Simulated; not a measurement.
System: MnO2 monolayer, relaxed.

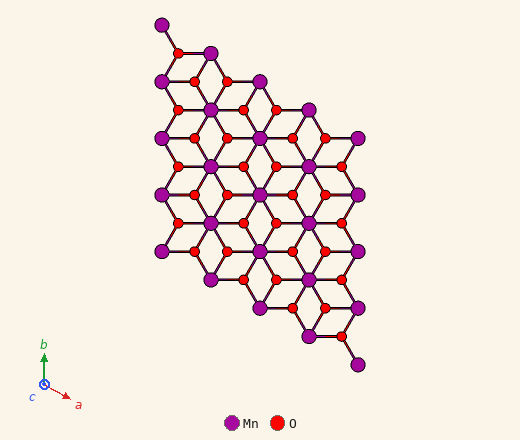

The structure (manganese purple, oxygen red). 4×4×1 cells are drawn. Some periodic images of atoms are drawn too.

The cell holds 3 atoms: 1 Mn and 2 O. Its edges and angles: a = 2.857 Å, b = 2.857 Å, c = 16.897 Å, α = 90.0°, β = 90.0°, γ = 120.0°. It derives from MnO2. Relaxed from a cell built as: one layer cut from the bulk crystal, unrelaxed, 15 A of vacuum. Vacuum lies along c.

```
Mn O
1.0
     2.85687    0.00000    0.00000
    -1.42843    2.47412    0.00000
     0.00000    0.00000   16.89689
Mn O
1 2
Direct
  0.00000 0.00000 0.50000
  0.66667 0.33333 0.55643
  0.33333 0.66667 0.44357
```

Level of theory: PBEsol with U = 3.2 eV on Mn d; plane-wave spin-polarised DFT, collinear, PAW, self-consistent single point; PAW set soft_1. Settings: cutoff 420 eV, 10×10×1 k-mesh, Fermi-Dirac occupations, smearing width 0.1 eV, initial order ferro +, supercell matrix ([1, 0, 0], [0, 1, 0], [0, 0, 1]), start orbitals atoms, PAW set soft 1, starting moments 4.5 0 0 μB. The run is spin-polarised. Functional: PBEsol with U = 3.2 eV on Mn d.

Q: Give the site moment at this level of theory.

The site moments add up to 2.57 μB, near the cell's 3.00 μB; the rest lies between the atoms. Symmetry leaves 2 kinds of site among the 3 atoms, and equivalent atoms carry values of equal size. Of the site moment by atom, the largest in size is 2.71 μB, on Mn1.

Site moment by atom:

```
atom  site moment (μB)
 Mn1              2.71
  O2             -0.07
  O3             -0.07
```

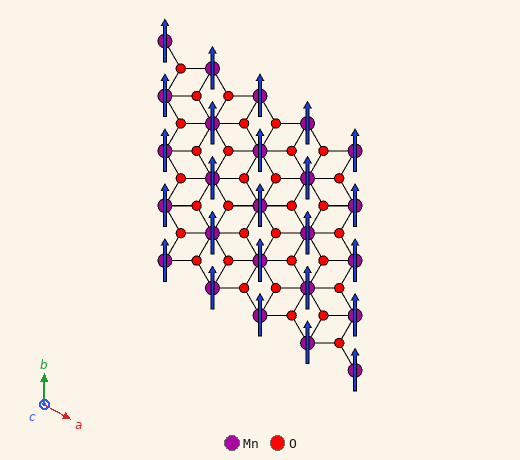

Site moment as arrows, the longest 2.71 μB. Up and down stand for the sign. Arrows give size and sign along the axis of quantisation, drawn up and down the page. 4×4×1 cells are drawn.

Run time: 2 s on 4 threads of Arm Neoverse V1, shared host (SCF, PBEsol+U, spin-polarised, MnO2, 3 atoms, k-mesh 10×10×1, cutoff 420 eV).

[Logs and program files are shortened in this print: banners, set-up blocks, solver, clock and traceback lines can be left out without a mark of their own.]

[Logs are printed without paths, hosts, clocks, repeated set-up lines and the standing remarks that a program may print on its own settings, such as how far it seeks lower states.]

[Hosts, paths, dates, database ids (printed as entryN), source tags and the programs' standing remarks are cut or masked in the printed files.]

[Where a cell is said to come from a database of computed structures, the database is the Materials Project.]
